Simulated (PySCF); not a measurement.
# PBE/STO-6G run of SO2 (sulfur dioxide)

Aim: the vertical singlet–triplet gap of SO2 (sulfur dioxide) at PBE/STO-6G, from 2 runs. Input form: a Python script.

The results are computed with PySCF 2.14.0.

20 further runs of the same task are left out: 9 that didn't finish, 11 set aside as unsound or not needed.

**1. The molecule**

The species is SO2 (3 atoms), meant as a singlet with charge 0. SMILES: `O=S=O`. The coordinates come from a GFN2-xTB relaxation.

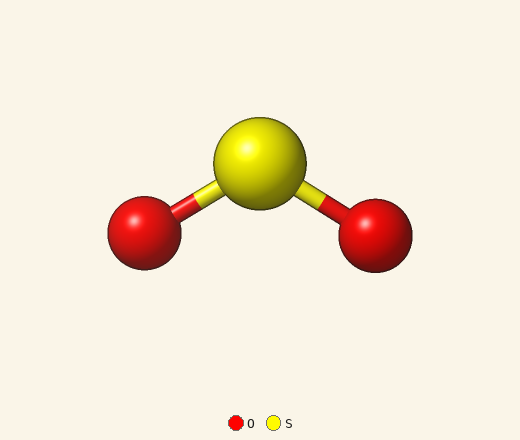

The structure, seen from a chosen angle (oxygen red, sulfur yellow).

**2. The energy at PBE/STO-6G**

File run.py:

```python
from pyscf import gto, dft

system = gto.M(
    atom=[
    ('O', (-0.970250, 0.629650, -0.459050)),
    ('S', (0.280030, 0.371410, 0.194090)),
    ('O', (0.690220, -1.001060, 0.264960)),
],
    basis='sto-6g',
    verbose=4,
    max_memory=1860,
)

mf = dft.RKS(system, xc='pbe')
mf.conv_tol = 1e-10
mf.grids.level = 5
mf.kernel()
if not mf.converged:
    mf = mf.newton().run(mf.mo_coeff, mf.mo_occ)

e_final = mf.e_tot
print(f'total energy: {e_final:.8f} hartree')
```

Started as:

```
$ OMP_NUM_THREADS=1 python run.py
```

Standard output:

```text
PySCF version 2.14.0

[INPUT] num. atoms = 3
[INPUT] num. electrons = 32
[INPUT] charge = 0
[INPUT] spin (= nelec alpha-beta = 2S) = 0
[INPUT] symmetry False subgroup None
[INPUT] Mole.unit = angstrom
[INPUT] Symbol           X                Y                Z      unit          X                Y                Z       unit  Magmom
[INPUT]  1 O     -0.970250000000   0.629650000000  -0.459050000000 AA   -1.833506772359   1.189866054332  -0.867478777482 Bohr   0.0
[INPUT]  2 S      0.280030000000   0.371410000000   0.194090000000 AA    0.529180006662   0.701863179925   0.366776943517 Bohr   0.0
[INPUT]  3 O      0.690220000000  -1.001060000000   0.264960000000 AA    1.304326765697  -1.891729234257   0.500701833965 Bohr   0.0

nuclear repulsion = 108.356578936616
number of shells = 11
number of NR pGTOs = 114
number of NR cGTOs = 19
basis = sto-6g
ecp = {}

******** <class 'pyscf.dft.rks.RKS'> ********
method = RKS
initial guess = minao
damping factor = 0
level_shift factor = 0
DIIS = <class 'pyscf.scf.diis.CDIIS'>
diis_start_cycle = 1
diis_space = 8
diis_damp = 0
SCF conv_tol = 1e-10
SCF conv_tol_grad = None
SCF max_cycles = 50
direct_scf = True
direct_scf_tol = 1e-13
XC library pyscf.dft.libxc version 7.0.0
    S. Lehtola, C. Steigemann, M. J.T. Oliveira, and M. A.L. Marques.,  SoftwareX 7, 1–5 (2018)
XC functionals = pbe
    J. P. Perdew, K. Burke, and M. Ernzerhof.,  Phys. Rev. Lett. 77, 3865 (1996)
    J. P. Perdew, K. Burke, and M. Ernzerhof.,  Phys. Rev. Lett. 78, 1396 (1997)
    J. P. Perdew, K. Burke, and M. Ernzerhof.,  Phys. Rev. Lett. 77, 3865 (1996)
    J. P. Perdew, K. Burke, and M. Ernzerhof.,  Phys. Rev. Lett. 78, 1396 (1997)
radial grids:
    Treutler-Ahlrichs [JCP 102, 346 (1995); DOI:10.1063/1.469408] (M4) radial grids

becke partition: Becke, JCP 88, 2547 (1988); DOI:10.1063/1.454033
pruning grids: <function nwchem_prune>
grids dens level: 5
symmetrized grids: False
atomic radii adjust function: <function treutler_atomic_radii_adjust>
small_rho_cutoff = 0
Set gradient conv threshold to 1e-05
Initial guess from minao.
tot grids = 129008
init E= -546.902707457716
  HOMO = -0.287350361319649  LUMO = -0.121888886247481  gap/eV = 4.50244
cycle= 1 E= -545.701425493665  delta_E=  1.2  |g|= 0.991  |ddm|= 3.11
  HOMO = 0.0946901320918186  LUMO = 0.140943789564963  gap/eV = 1.25863
cycle= 2 E= -545.449836663806  delta_E= 0.252  |g|= 1.17  |ddm|= 3.63
  HOMO = -0.0724573619995869  LUMO = 0.0172318450880647  gap/eV = 2.44057
cycle= 3 E= -546.079861789718  delta_E= -0.63  |g|= 0.0486  |ddm|= 2.43
  HOMO = -0.0777440331135449  LUMO = 0.00721738853363341  gap/eV = 2.31192
cycle= 4 E= -546.079115278363  delta_E= 0.000747  |g|= 0.0772  |ddm|= 0.131
  HOMO = -0.077791551914849  LUMO = 0.00717803947728385  gap/eV = 2.31214
cycle= 5 E= -546.080719518715  delta_E= -0.0016  |g|= 0.0134  |ddm|= 0.0947
  HOMO = -0.0770356262666029  LUMO = 0.00755280738135755  gap/eV = 2.30177
cycle= 6 E= -546.080773902451  delta_E= -5.44e-05  |g|= 0.00105  |ddm|= 0.0151
  HOMO = -0.0769870842262849  LUMO = 0.00756059810126736  gap/eV = 2.30066
cycle= 7 E= -546.080774305135  delta_E= -4.03e-07  |g|= 0.000145  |ddm|= 0.00159
  HOMO = -0.0769719094362815  LUMO = 0.00757074772187888  gap/eV = 2.30052
cycle= 8 E= -546.080774312664  delta_E= -7.53e-09  |g|= 7.41e-07  |ddm|= 0.000217
  HOMO = -0.076971901963282  LUMO = 0.00757070675828875  gap/eV = 2.30052
cycle= 9 E= -546.080774312664  delta_E= 4.55e-13  |g|= 1.16e-07  |ddm|= 2.06e-06
  HOMO = -0.0769718759296993  LUMO = 0.00757071936317721  gap/eV = 2.30052
Extra cycle  E= -546.080774312665  delta_E= -5.68e-13  |g|= 2.69e-07  |ddm|= 5.21e-07
converged SCF energy = -546.080774312665
total energy: -546.08077431 hartree
```

It took 2.8 s on 1 thread of Arm Neoverse V1, shared host; peak memory 0.19 GiB.

**3. The triplet at the same level**

File input.xyz:

```xyz
3
O2S
O     -0.970250     0.629650    -0.459050
S      0.280030     0.371410     0.194090
O      0.690220    -1.001060     0.264960
```

File input.py:

```python
from pyscf import gto, dft

mol = gto.M(
    atom='input.xyz',
    verbose=4,
    max_memory=1860,
    spin=2,
    basis='sto-6g',
    charge=0,
)

mf = dft.UKS(mol, xc='pbe')
mf.grids.level = 5
mf.conv_tol = 1e-10
mf.kernel()
if not mf.converged:
    mf = mf.newton().run(mf.mo_coeff, mf.mo_occ)

e_tot = mf.e_tot
print('E(%s) = %.9f' % ('PBE', e_tot))
```

Started as:

```
$ OMP_NUM_THREADS=1 python input.py
```

Standard output:

```text
PySCF version 2.14.0

[INPUT] num. atoms = 3
[INPUT] num. electrons = 32
[INPUT] charge = 0
[INPUT] spin (= nelec alpha-beta = 2S) = 2
[INPUT] symmetry False subgroup None
[INPUT] Mole.unit = angstrom
[INPUT] Symbol           X                Y                Z      unit          X                Y                Z       unit  Magmom
[INPUT]  1 O     -0.970250000000   0.629650000000  -0.459050000000 AA   -1.833506772359   1.189866054332  -0.867478777482 Bohr   0.0
[INPUT]  2 S      0.280030000000   0.371410000000   0.194090000000 AA    0.529180006662   0.701863179925   0.366776943517 Bohr   0.0
[INPUT]  3 O      0.690220000000  -1.001060000000   0.264960000000 AA    1.304326765697  -1.891729234257   0.500701833965 Bohr   0.0

nuclear repulsion = 108.356578936616
number of shells = 11
number of NR pGTOs = 114
number of NR cGTOs = 19
basis = sto-6g
ecp = {}

******** <class 'pyscf.dft.uks.UKS'> ********
method = UKS
initial guess = minao
damping factor = 0
level_shift factor = 0
DIIS = <class 'pyscf.scf.diis.CDIIS'>
diis_start_cycle = 1
diis_space = 8
diis_damp = 0
SCF conv_tol = 1e-10
SCF conv_tol_grad = None
SCF max_cycles = 50
direct_scf = True
direct_scf_tol = 1e-13
number electrons alpha = 17  beta = 15
XC library pyscf.dft.libxc version 7.0.0
    S. Lehtola, C. Steigemann, M. J.T. Oliveira, and M. A.L. Marques.,  SoftwareX 7, 1–5 (2018)
XC functionals = pbe
    J. P. Perdew, K. Burke, and M. Ernzerhof.,  Phys. Rev. Lett. 77, 3865 (1996)
    J. P. Perdew, K. Burke, and M. Ernzerhof.,  Phys. Rev. Lett. 78, 1396 (1997)
    J. P. Perdew, K. Burke, and M. Ernzerhof.,  Phys. Rev. Lett. 77, 3865 (1996)
    J. P. Perdew, K. Burke, and M. Ernzerhof.,  Phys. Rev. Lett. 78, 1396 (1997)
radial grids:
    Treutler-Ahlrichs [JCP 102, 346 (1995); DOI:10.1063/1.469408] (M4) radial grids

becke partition: Becke, JCP 88, 2547 (1988); DOI:10.1063/1.454033
pruning grids: <function nwchem_prune>
grids dens level: 5
symmetrized grids: False
atomic radii adjust function: <function treutler_atomic_radii_adjust>
small_rho_cutoff = 0
Set gradient conv threshold to 1e-05
tot grids = 129008
init E= -546.902707457716
[... the frontier-level lines of each cycle are left out ...]


cycle= 1 E= -545.727859810908  delta_E= 1.17  |g|= 0.589  |ddm|= 2.26


cycle= 2 E= -545.57469606124  delta_E= 0.153  |g|= 0.707  |ddm|=  2.2


cycle= 3 E= -546.004410103874  delta_E= -0.43  |g|= 0.0144  |ddm|= 1.38


cycle= 4 E= -546.003874757002  delta_E= 0.000535  |g|= 0.0336  |ddm|= 0.077


cycle= 5 E= -546.003891287637  delta_E= -1.65e-05  |g|= 0.0333  |ddm|= 0.106


cycle= 6 E= -546.004623636618  delta_E= -0.000732  |g|= 0.000557  |ddm|= 0.0537


cycle= 7 E= -546.004623907892  delta_E= -2.71e-07  |g|= 2.26e-05  |ddm|= 0.00121


cycle= 8 E= -546.004623908522  delta_E= -6.29e-10  |g|= 4.95e-06  |ddm|= 7.36e-05


cycle= 9 E= -546.004623908548  delta_E= -2.61e-11  |g|= 4.46e-07  |ddm|= 1.2e-05


Extra cycle  E= -546.004623908546  delta_E= 2.27e-12  |g|= 1.96e-06  |ddm|= 3.67e-06
converged SCF energy = -546.004623908546  <S^2> = 2.0025061  2S+1 = 3.0016703
E(PBE) = -546.004623909
```

Wall time 4.2 s (1 thread of Arm Neoverse V1, shared host); peak memory 0.2 GiB.

**4. Results**

Level: PBE/STO-6G.

| quantity | value |
| --- | --- |
| singlet: total energy | -546.08077 Eh |
| singlet: dipole moment | 1.40 D |
| singlet: HOMO energy | -2.09 eV |
| singlet: LUMO energy | 0.21 eV |
| singlet: HOMO–LUMO gap | 2.30 eV |
| triplet: total energy | -546.00462 Eh |
| triplet: dipole moment | 1.08 D |
| triplet: HOMO energy (highest over α and β) | -0.10 eV |
| triplet: ⟨S²⟩ | 2.003 |
| vertical energy of the triplet above the singlet | 2.072 eV |

In words: At this shape the triplet lies 2.07 eV (48 kcal/mol) above the singlet. In a minimal basis such a difference can be off by several eV, whatever the method.
